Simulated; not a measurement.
# C3H7F2In: a short trajectory

What does C3H7F2In do in its first 20 fs with a Langevin thermostat, with the temperature set to 1000 K?

Program: an electronic-structure code, Gaussian basis. Level of theory: BLYP/def2-SVP with D4 dispersion. These are calculated values, not measurements.

## (1) The geometry

The geometry comes from an earlier relaxation with PBE0-D4 in a triple-zeta def2 set; it is a stationary point, not always the lowest conformer. In takes the def2 core potential; no spin-orbit term is included.

SMILES `C[CH](C)[In]([F])[F]`, 13 atoms, charge 0, spin multiplicity 1.

Atoms are counted from 1 here; the program's logs count them from 0.

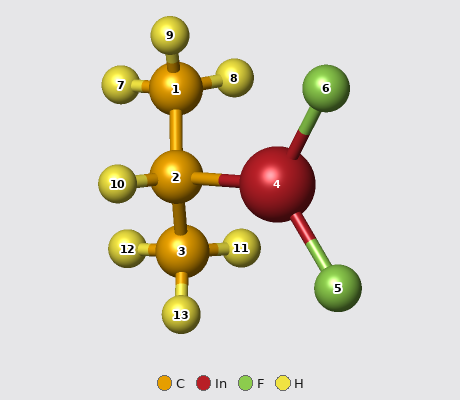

The geometry (carbon amber, indium red, fluorine green, hydrogen yellow); atoms are numbered from 1 in the order of the file.

## (2) The run

Input file in.yaml:

```yaml
crystal:
  periodic: [false, false, false]
  atoms:
    - {symbol: C, position_ang: [-0.676991, -0.336775, 1.315283]}
    - {symbol: C, position_ang: [0.346550, 0.108741, 0.282504]}
    - {symbol: C, position_ang: [0.994666, -1.055944, -0.449414]}
    - {symbol: In, position_ang: [-0.513802, 1.520336, -1.105073]}
    - {symbol: F, position_ang: [0.022983, 1.818545, -2.955231]}
    - {symbol: F, position_ang: [-1.984010, 2.751214, -0.752696]}
    - {symbol: H, position_ang: [-0.194709, -0.989667, 2.052198]}
    - {symbol: H, position_ang: [-1.489667, -0.910626, 0.862647]}
    - {symbol: H, position_ang: [-1.121776, 0.501393, 1.854856]}
    - {symbol: H, position_ang: [1.122731, 0.702112, 0.776449]}
    - {symbol: H, position_ang: [0.258728, -1.661700, -0.984205]}
    - {symbol: H, position_ang: [1.488591, -1.715126, 0.274090]}
    - {symbol: H, position_ang: [1.746716, -0.732493, -1.171408]}
basis:
  gaussian: {orbitals: def2-SVP}
hamiltonian: {xc: {name: BLYP}, dispersion: d4}
md: {timestep: 1 fs, n_steps: 20, ensemble: nvt_langevin, temperature: 1000, initial_velocities: maxwell_boltzmann, friction: 0.01, seed: 60}
```

The run is started by

```sh
> dft run in.yaml --threads 4 --pin off --events-out ev --progress --plain --max-ram 11315MiB
```

Output:

```text
Functional definition: BLYP
  name "BLYP"
  cite "Becke, Phys. Rev. A 38, 3098 (1988) doi:10.1103/PhysRevA.38.3098"
  cite "Lee, Yang & Parr, Phys. Rev. B 37, 785 (1988) doi:10.1103/PhysRevB.37.785"
  parameter beta = 0.0042
  parameter a = 0.04918
  parameter b = 0.132
  parameter c = 0.2533
  parameter d = 0.349
  exchange = b88_x(beta = beta)
  correlation = lyp_c(a = a, b = b, c = c, d = d)
1492 factors; their error is unknown
mean field evaluation 1: about -13803.9764 eV, gradient 9.2e1 eV
mean field evaluation 2: about -13731.0124 eV, gradient 2.0e2 eV
mean field evaluation 4: about -13822.4506 eV, gradient 2.4e1 eV
mean field evaluation 8: about -13823.7223 eV, gradient 3.3e-1 eV
mean field evaluation 16: about -13823.6532 eV, gradient 3.1e-3 eV
mean field -13823.65322694 eV, -508.0098860813 hartree, gradient 1.8e-5 eV, S^2 0.000000; 0 other end points of the search recorded, 0 dependent functions left out
the calculation of the forces begins
reference -13823.65361859 eV, -508.0099004742 hartree; 32, 32 occupied and 99, 99 virtual orbitals, 1492 factors
md step     0: t =     0.00 fs  T =   923.1 K  F+E_penalty+E_count = -13824.21545492 eV  E_kin = 1.551120 eV  (30 SCF iters)
these checks for a lower state are left out or cut short: starts, cluster_reference, orbital_swaps, neighbouring_geometries, increment
1492 factors; their error is unknown
mean field -13823.53835893 eV, -508.0056647598 hartree, gradient 1.2e-5 eV, S^2 0.000000; 0 other end points of the search recorded, 0 dependent functions left out
the calculation of the forces begins
reference -13823.53875158 eV, -508.0056791894 hartree; 32, 32 occupied and 99, 99 virtual orbitals, 1492 factors
md step     1: t =     1.00 fs  T =   871.2 K  F+E_penalty+E_count = -13824.10057790 eV  E_kin = 1.464023 eV  (32 SCF iters, 5 dispersion substeps)
these checks for a lower state are left out or cut short: starts, cluster_reference, orbital_swaps, neighbouring_geometries, increment
1492 factors; their error is unknown
mean field evaluation 32: about -13823.2804 eV, gradient 1.8e-3 eV
mean field -13823.28038800 eV, -507.9961845030 hartree, gradient 1.2e-5 eV, S^2 0.000000; 0 other end points of the search recorded, 0 dependent functions left out
the calculation of the forces begins
reference -13823.28078168 eV, -507.9961989704 hartree; 32, 32 occupied and 99, 99 virtual orbitals, 1492 factors
md step     2: t =     2.00 fs  T =   731.1 K  F+E_penalty+E_count = -13823.84256265 eV  E_kin = 1.228578 eV  (32 SCF iters, 5 dispersion substeps)
these checks for a lower state are left out or cut short: starts, cluster_reference, orbital_swaps, neighbouring_geometries, increment
1492 factors; their error is unknown
mean field -13823.14464332 eV, -507.9911959780 hartree, gradient 1.2e-5 eV, S^2 0.000000; 0 other end points of the search recorded, 0 dependent functions left out
the calculation of the forces begins
reference -13823.14503775 eV, -507.9912104733 hartree; 32, 32 occupied and 99, 99 virtual orbitals, 1492 factors
md step     3: t =     3.00 fs  T =   622.2 K  F+E_penalty+E_count = -13823.70689969 eV  E_kin = 1.045496 eV  (33 SCF iters, 5 dispersion substeps)
these checks for a lower state are left out or cut short: starts, cluster_reference, orbital_swaps, neighbouring_geometries, increment
1492 factors; their error is unknown
mean field -13823.16763362 eV, -507.9920408559 hartree, gradient 1.2e-5 eV, S^2 0.000000; 0 other end points of the search recorded, 0 dependent functions left out
the calculation of the forces begins
reference -13823.16802849 eV, -507.9920553671 hartree; 32, 32 occupied and 99, 99 virtual orbitals, 1492 factors
md step     4: t =     4.00 fs  T =   683.4 K  F+E_penalty+E_count = -13823.72984880 eV  E_kin = 1.148436 eV  (33 SCF iters, 5 dispersion substeps)
these checks for a lower state are left out or cut short: starts, cluster_reference, orbital_swaps, neighbouring_geometries, increment
1492 factors; their error is unknown
mean field -13823.23635620 eV, -507.9945663643 hartree, gradient 1.2e-5 eV, S^2 0.000000; 0 other end points of the search recorded, 0 dependent functions left out
the calculation of the forces begins
reference -13823.23675127 eV, -507.9945808827 hartree; 32, 32 occupied and 99, 99 virtual orbitals, 1492 factors
md step     5: t =     5.00 fs  T =   662.3 K  F+E_penalty+E_count = -13823.79852408 eV  E_kin = 1.112957 eV  (32 SCF iters, 5 dispersion substeps)
these checks for a lower state are left out or cut short: starts, cluster_reference, orbital_swaps, neighbouring_geometries, increment
1492 factors; their error is unknown
mean field -13823.27030358 eV, -507.9958139075 hartree, gradient 1.2e-5 eV, S^2 0.000000; 0 other end points of the search recorded, 0 dependent functions left out
the calculation of the forces begins
reference -13823.27069866 eV, -507.9958284262 hartree; 32, 32 occupied and 99, 99 virtual orbitals, 1492 factors
md step     6: t =     6.00 fs  T =   681.9 K  F+E_penalty+E_count = -13823.83277145 eV  E_kin = 1.145807 eV  (32 SCF iters, 5 dispersion substeps)
these checks for a lower state are left out or cut short: starts, cluster_reference, orbital_swaps, neighbouring_geometries, increment
1492 factors; their error is unknown
mean field evaluation 64: about -13823.2734 eV, gradient 3.4e-2 eV
mean field -13823.20517653 eV, -507.9934205325 hartree, gradient 1.2e-5 eV, S^2 0.000000; 0 other end points of the search recorded, 0 dependent functions left out
the calculation of the forces begins
reference -13823.20557140 eV, -507.9934350438 hartree; 32, 32 occupied and 99, 99 virtual orbitals, 1492 factors
md step     7: t =     7.00 fs  T =   748.8 K  F+E_penalty+E_count = -13823.76836572 eV  E_kin = 1.258294 eV  (33 SCF iters, 5 dispersion substeps)
these checks for a lower state are left out or cut short: starts, cluster_reference, orbital_swaps, neighbouring_geometries, increment
1492 factors; their error is unknown
mean field -13823.04984487 eV, -507.9877121994 hartree, gradient 1.3e-5 eV, S^2 0.000000; 0 other end points of the search recorded, 0 dependent functions left out
the calculation of the forces begins
reference -13823.05023919 eV, -507.9877266902 hartree; 32, 32 occupied and 99, 99 virtual orbitals, 1492 factors
md step     8: t =     8.00 fs  T =   631.0 K  F+E_penalty+E_count = -13823.61393188 eV  E_kin = 1.060286 eV  (33 SCF iters, 5 dispersion substeps)
these checks for a lower state are left out or cut short: starts, cluster_reference, orbital_swaps, neighbouring_geometries, increment
1492 factors; their error is unknown
mean field -13822.95099507 eV, -507.9840795361 hartree, gradient 1.3e-5 eV, S^2 0.000000; 0 other end points of the search recorded, 0 dependent functions left out
the calculation of the forces begins
reference -13822.95138876 eV, -507.9840940040 hartree; 32, 32 occupied and 99, 99 virtual orbitals, 1492 factors
md step     9: t =     9.00 fs  T =   593.5 K  F+E_penalty+E_count = -13823.51576028 eV  E_kin = 0.997294 eV  (33 SCF iters, 5 dispersion substeps)
these checks for a lower state are left out or cut short: starts, cluster_reference, orbital_swaps, neighbouring_geometries, increment
1492 factors; their error is unknown
mean field -13823.06307268 eV, -507.9881983124 hartree, gradient 1.4e-5 eV, S^2 0.000000; 0 other end points of the search recorded, 0 dependent functions left out
the calculation of the forces begins
reference -13823.06346652 eV, -507.9882127858 hartree; 32, 32 occupied and 99, 99 virtual orbitals, 1492 factors
md step    10: t =    10.00 fs  T =   679.9 K  F+E_penalty+E_count = -13823.62804360 eV  E_kin = 1.142412 eV  (34 SCF iters, 5 dispersion substeps)
these checks for a lower state are left out or cut short: starts, cluster_reference, orbital_swaps, neighbouring_geometries, increment
1492 factors; their error is unknown
mean field evaluation 96: about -13823.2577 eV, gradient 1.4e-5 eV
mean field -13823.25769877 eV, -507.9953506893 hartree, gradient 1.4e-5 eV, S^2 0.000000; 0 other end points of the search recorded, 0 dependent functions left out
the calculation of the forces begins
reference -13823.25809360 eV, -507.9953651991 hartree; 32, 32 occupied and 99, 99 virtual orbitals, 1492 factors
md step    11: t =    11.00 fs  T =   776.2 K  F+E_penalty+E_count = -13823.82222258 eV  E_kin = 1.304338 eV  (34 SCF iters, 5 dispersion substeps)
these checks for a lower state are left out or cut short: starts, cluster_reference, orbital_swaps, neighbouring_geometries, increment
1492 factors; their error is unknown
mean field -13823.22101729 eV, -507.9940026697 hartree, gradient 1.5e-5 eV, S^2 0.000000; 0 other end points of the search recorded, 0 dependent functions left out
the calculation of the forces begins
reference -13823.22141254 eV, -507.9940171947 hartree; 32, 32 occupied and 99, 99 virtual orbitals, 1492 factors
md step    12: t =    12.00 fs  T =   737.9 K  F+E_penalty+E_count = -13823.78451315 eV  E_kin = 1.239902 eV  (33 SCF iters, 5 dispersion substeps)
these checks for a lower state are left out or cut short: starts, cluster_reference, orbital_swaps, neighbouring_geometries, increment
1492 factors; their error is unknown
mean field -13823.01124170 eV, -507.9862935589 hartree, gradient 1.6e-5 eV, S^2 0.000000; 0 other end points of the search recorded, 0 dependent functions left out
the calculation of the forces begins
reference -13823.01163650 eV, -507.9863080674 hartree; 32, 32 occupied and 99, 99 virtual orbitals, 1492 factors
md step    13: t =    13.00 fs  T =   614.4 K  F+E_penalty+E_count = -13823.57358490 eV  E_kin = 1.032351 eV  (33 SCF iters, 5 dispersion substeps)
these checks for a lower state are left out or cut short: starts, cluster_reference, orbital_swaps, neighbouring_geometries, increment
1492 factors; their error is unknown
mean field -13822.83541785 eV, -507.9798321516 hartree, gradient 1.7e-5 eV, S^2 0.000000; 0 other end points of the search recorded, 0 dependent functions left out
the calculation of the forces begins
reference -13822.83581221 eV, -507.9798466439 hartree; 32, 32 occupied and 99, 99 virtual orbitals, 1492 factors
md step    14: t =    14.00 fs  T =   514.2 K  F+E_penalty+E_count = -13823.39704635 eV  E_kin = 0.864098 eV  (35 SCF iters, 5 dispersion substeps)
these checks for a lower state are left out or cut short: starts, cluster_reference, orbital_swaps, neighbouring_geometries, increment
1492 factors; their error is unknown
mean field -13822.79275586 eV, -507.9782643524 hartree, gradient 1.8e-5 eV, S^2 0.000000; 0 other end points of the search recorded, 0 dependent functions left out
the calculation of the forces begins
reference -13822.79315019 eV, -507.9782788437 hartree; 32, 32 occupied and 99, 99 virtual orbitals, 1492 factors
md step    15: t =    15.00 fs  T =   484.5 K  F+E_penalty+E_count = -13823.35389561 eV  E_kin = 0.814176 eV  (34 SCF iters, 5 dispersion substeps)
these checks for a lower state are left out or cut short: starts, cluster_reference, orbital_swaps, neighbouring_geometries, increment
1492 factors; their error is unknown
mean field evaluation 128: about -13822.8686 eV, gradient 3.0e-1 eV
mean field -13822.86877104 eV, -507.9810578589 hartree, gradient 1.9e-5 eV, S^2 0.000000; 0 other end points of the search recorded, 0 dependent functions left out
the calculation of the forces begins
reference -13822.86916563 eV, -507.9810723597 hartree; 32, 32 occupied and 99, 99 virtual orbitals, 1492 factors
md step    16: t =    16.00 fs  T =   526.7 K  F+E_penalty+E_count = -13823.42957477 eV  E_kin = 0.884982 eV  (34 SCF iters, 5 dispersion substeps)
these checks for a lower state are left out or cut short: starts, cluster_reference, orbital_swaps, neighbouring_geometries, increment
1492 factors; their error is unknown
mean field -13822.95590304 eV, -507.9842599006 hartree, gradient 2.0e-5 eV, S^2 0.000000; 0 other end points of the search recorded, 0 dependent functions left out
the calculation of the forces begins
reference -13822.95629813 eV, -507.9842744198 hartree; 32, 32 occupied and 99, 99 virtual orbitals, 1492 factors
md step    17: t =    17.00 fs  T =   602.1 K  F+E_penalty+E_count = -13823.51692145 eV  E_kin = 1.011756 eV  (34 SCF iters, 5 dispersion substeps)
these checks for a lower state are left out or cut short: starts, cluster_reference, orbital_swaps, neighbouring_geometries, increment
1492 factors; their error is unknown
mean field -13822.91204700 eV, -507.9826482211 hartree, gradient 2.1e-5 eV, S^2 0.000000; 0 other end points of the search recorded, 0 dependent functions left out
the calculation of the forces begins
reference -13822.91244272 eV, -507.9826627634 hartree; 32, 32 occupied and 99, 99 virtual orbitals, 1492 factors
1492 factors; their error is unknown
mean field evaluation 160: about -13822.9118 eV, gradient 3.0e-1 eV
mean field -13822.91204700 eV, -507.9826482211 hartree, gradient 2.8e-5 eV, S^2 0.000000; 1 other end points of the search recorded, 0 dependent functions left out
the calculation of the forces begins
reference -13822.91244272 eV, -507.9826627634 hartree; 32, 32 occupied and 99, 99 virtual orbitals, 1492 factors
md step    18: t =    18.00 fs  T =   579.6 K  F+E_penalty+E_count = -13823.47355232 eV  E_kin = 0.974001 eV  (33 SCF iters, 5 dispersion substeps)
these checks for a lower state are left out or cut short: starts, cluster_reference, orbital_swaps, neighbouring_geometries, increment
1492 factors; their error is unknown
mean field -13822.74884630 eV, -507.9766507059 hartree, gradient 2.1e-5 eV, S^2 0.000000; 0 other end points of the search recorded, 0 dependent functions left out
the calculation of the forces begins
reference -13822.74924240 eV, -507.9766652624 hartree; 32, 32 occupied and 99, 99 virtual orbitals, 1492 factors
md step    19: t =    19.00 fs  T =   481.6 K  F+E_penalty+E_count = -13823.31070412 eV  E_kin = 0.809337 eV  (35 SCF iters, 5 dispersion substeps)
these checks for a lower state are left out or cut short: starts, cluster_reference, orbital_swaps, neighbouring_geometries, increment
1492 factors; their error is unknown
mean field -13822.62750388 eV, -507.9721914543 hartree, gradient 2.1e-5 eV, S^2 0.000000; 0 other end points of the search recorded, 0 dependent functions left out
the calculation of the forces begins
reference -13822.62790020 eV, -507.9722060185 hartree; 32, 32 occupied and 99, 99 virtual orbitals, 1492 factors
1492 factors; their error is unknown
mean field evaluation 192: about -13822.6681 eV, gradient 3.5e0 eV
mean field -13822.62750388 eV, -507.9721914543 hartree, gradient 2.9e-5 eV, S^2 0.000000; 1 other end points of the search recorded, 0 dependent functions left out
the calculation of the forces begins
reference -13822.62790020 eV, -507.9722060185 hartree; 32, 32 occupied and 99, 99 virtual orbitals, 1492 factors
md step    20: t =    20.00 fs  T =   455.1 K  F+E_penalty+E_count = -13823.18922537 eV  E_kin = 0.764725 eV  (31 SCF iters, 5 dispersion substeps)
Total energy: -13823.18962168 eV, -507.9928489023 hartree
Atom 0 at    -0.671747    -0.272252     1.352143 Å, force     0.715988    -0.047903    -2.585364 eV/Å
Atom 1 at     0.533534     0.227305     0.424295 Å, force    -5.038358    -3.129278    -1.635181 eV/Å
Atom 2 at     0.835003    -1.021602    -0.452953 Å, force    -0.095318     1.150216    -1.567473 eV/Å
Atom 3 at    -0.556499     1.460128    -1.117393 Å, force     0.007462     2.078642    -0.089429 eV/Å
Atom 4 at     0.077812     1.681687    -3.054861 Å, force    -0.440147    -0.231159     0.885603 eV/Å
Atom 5 at    -2.002473     2.904244    -0.669177 Å, force     0.887150    -1.125744    -0.397732 eV/Å
Atom 6 at    -0.400640    -1.098878     1.965272 Å, force     0.852882    -1.156924     1.047699 eV/Å
Atom 7 at    -1.493175    -0.721711     0.701175 Å, force     0.528500     0.651045     0.403968 eV/Å
Atom 8 at    -1.059016     0.480413     1.961674 Å, force    -1.087397     1.736666     1.353985 eV/Å
Atom 9 at     1.386013     0.649874     0.796795 Å, force     2.426956     1.604751     1.698514 eV/Å
Atom 10 at     0.180809    -1.016599    -1.388668 Å, force     0.352878    -0.650552     0.878424 eV/Å
Atom 11 at     0.713864    -1.965542     0.087667 Å, force     0.195966    -0.389447     0.143844 eV/Å
Atom 12 at     1.828318    -0.879339    -0.881808 Å, force     0.693437    -0.490312    -0.136858 eV/Å
Dipole moment:     0.342704    -0.833602     0.642506 e Å
```

It took 37 s on 4 threads of Arm Neoverse V1, shared host.

## (3) The trajectory

Step by step, with energies from the first frame:

```csv
time (fs),T (K),potential (meV),C2–H10 (Å)
0.0,923,0.0,1.095
1.0,871,114.9,1.162
2.0,731,372.9,1.211
3.0,622,508.6,1.239
4.0,683,485.6,1.242
5.0,662,416.9,1.220
6.0,682,382.7,1.177
7.0,749,447.1,1.118
8.0,631,601.5,1.055
9.0,593,699.7,1.014
10.0,680,587.4,1.017
11.0,776,393.2,1.067
12.0,738,430.9,1.134
13.0,614,641.9,1.192
14.0,514,818.4,1.228
15.0,485,861.6,1.235
16.0,527,785.9,1.210
17.0,602,698.5,1.160
18.0,580,741.9,1.102
19.0,482,904.8,1.053
20.0,455,1026.2,1.022
```

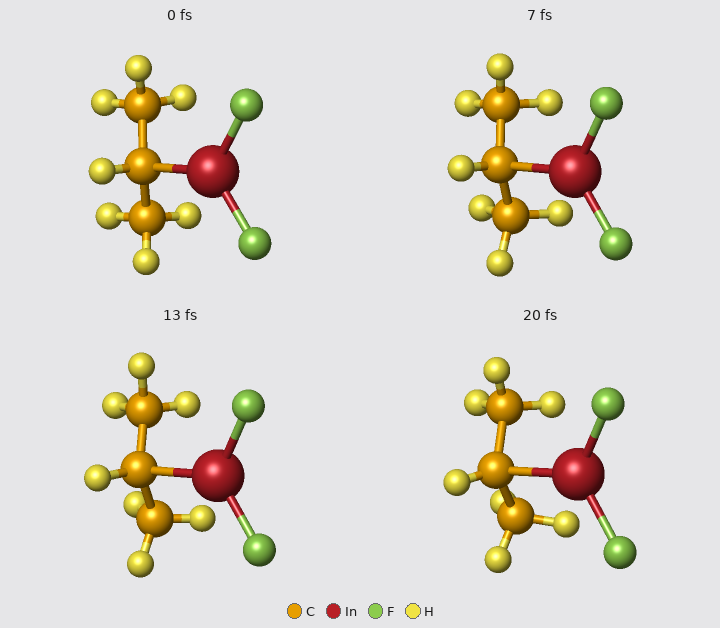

Four frames; sticks are those of the first frame.

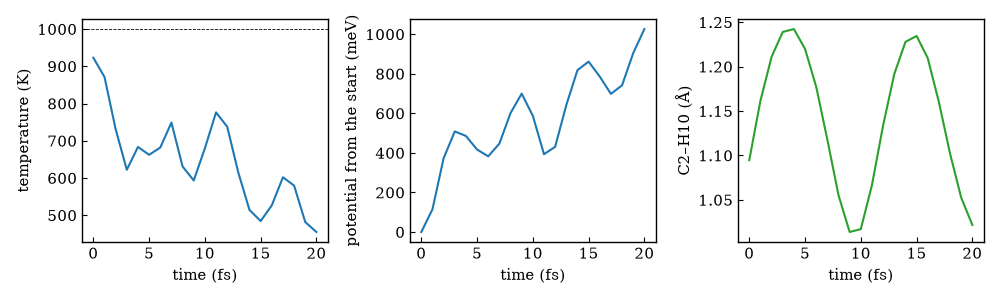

Temperature (the set value dashed), potential energy and the bond that swings most.

Positions (Å) and forces (eV/Å) at 20.0 fs:

```xyz
13

C    -0.672   -0.272    1.352    0.716   -0.048   -2.585
C     0.534    0.227    0.424   -5.038   -3.129   -1.635
C     0.835   -1.022   -0.453   -0.095    1.150   -1.567
In   -0.556    1.460   -1.117    0.007    2.079   -0.089
F     0.078    1.682   -3.055   -0.440   -0.231    0.886
F    -2.002    2.904   -0.669    0.887   -1.126   -0.398
H    -0.401   -1.099    1.965    0.853   -1.157    1.048
H    -1.493   -0.722    0.701    0.528    0.651    0.404
H    -1.059    0.480    1.962   -1.087    1.737    1.354
H     1.386    0.650    0.797    2.427    1.605    1.699
H     0.181   -1.017   -1.389    0.353   -0.651    0.878
H     0.714   -1.966    0.088    0.196   -0.389    0.144
H     1.828   -0.879   -0.882    0.693   -0.490   -0.137
```

## (4) Results

```
                         quantity                          value
                           length             20 steps of 1.0 fs
temperature, first and last frame                     923, 455 K
         temperature, second half  mean 587 K, from 455 to 776 K
           swing of the potential                       1026 meV
                  range of C2–H10               1.014 to 1.242 Å
```

From 923 K at the start the temperature swings between 455 and 923 K: with 13 atoms it has no steady value yet; energy flows between kinetic and potential parts, and any thermostat adds or takes heat. C2–H10 swings most, by 0.23 Å; no bond breaks. A run of 20 fs gives no averages.
